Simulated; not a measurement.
## CdS (Greenockite, P6_3mc): largest Born charge in size, a third of the trace against strain, fitted and tested on a withheld row

The database entry behind the starting cell differs from later determinations by our own check (about 0.35 % long), so it need not match the best structure at ambient conditions.

System: CdS (Greenockite, P6_3mc), 2 S and 2 Cd in the cell. From the study “CdS (Greenockite, P6_3mc): modes against biaxial strain in the (0001) plane, that of a and b”.

Method: DFT LDA, scalar-relativistic, plane waves, PAW; PAW set soft_1. Settings shared by all rows: cutoff 420 eV. The PAW files were made for PBE; the program adapts parts of them to the functional of the run, but their partial waves stay those of PBE, an approximation that was not tested in this session. Only the zone centre was solved, so an instability at another wavevector cannot show here.

Stress is positive in compression; energies are extrapolated to zero smearing, and E0 is that at rest; the axis is the normal of the plane; the edges not held and the atoms are relaxed in each cell.

Computed values, one withheld:

| strain (%) | largest Born charge in size, a third of the trace (e) |
| --- | --- |
| -4 | 2.0512 |
| -3 | 2.0599 |
| -2 | 2.0706 |
| -1 | 2.0826 |
| 0 | 2.0964 |
| 1 | ? |
| 2 | 2.1311 |
| 3 | 2.1515 |
| 4 | 2.1746 |

**Question.** Fit the rows given and predict the largest Born charge in size, a third of the trace at strain = 1 %.

**Law.** No simple law fixes how Z* follows the strain; it is smooth while the state stays the same, so a cubic is fitted. In symbols, Z* = c0 + c1 x + c2 x² + c3 x³, x in %, with largest Born charge in size, a third of the trace in e.

**Fit.** Least squares on 8 rows gives c0 = 2.09661, c1 = 0.015036, c2 = 0.001018 and c3 = 2.4482e-5.

| strain (%) | computed | fit | computed − fit |
| --- | --- | --- | --- |
| -4 | 2.0512 | 2.05119 | 0.00001 |
| -3 | 2.0599 | 2.06000 | -0.00010 |
| -2 | 2.0706 | 2.07041 | 0.00019 |
| -1 | 2.0826 | 2.08257 | 0.00003 |
| 0 | 2.0964 | 2.09661 | -0.00021 |
| 2 | 2.1311 | 2.13095 | 0.00015 |
| 3 | 2.1515 | 2.15154 | -0.00004 |
| 4 | 2.1746 | 2.17461 | -0.00001 |

At zero strain Z* changes by 0.717 % for each percent of strain.

**Prediction.** At strain = 1 % the law predicts 2.11269 e. The computed value is 2.1129 e, 0.00021 above the prediction (under 0.1 % of it). The row lies between fitted rows, so this is an interpolation. The miss is 1.8 times the rms residual of the fit, 0.00012.

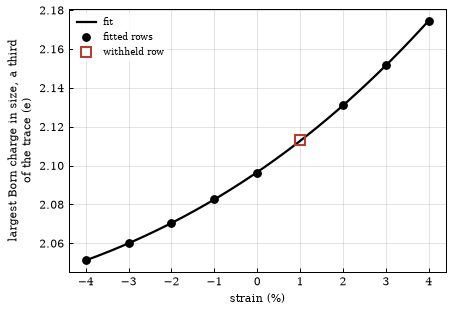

The rows, the fitted law and the withheld row.

Wall times in the study that this comes from, which may hold more runs than are used here (LDA, CdS, 4 atoms, cutoff 420 eV), all on 8 threads of Arm Neoverse N1, shared host:

| run | k-mesh | runs | wall time |
| --- | --- | --- | --- |
| cell relaxation | 9×9×4 | 1 | 13 s |
| cell relaxation | 15×15×8 | 9 | 19 to 45 s each |
| DFPT phonons | 15×15×8 | 9 | 6 to 6.7 min each |

[Hosts, paths, dates, database ids (printed as entryN), source tags and the programs' standing remarks are cut or masked in the printed files.]
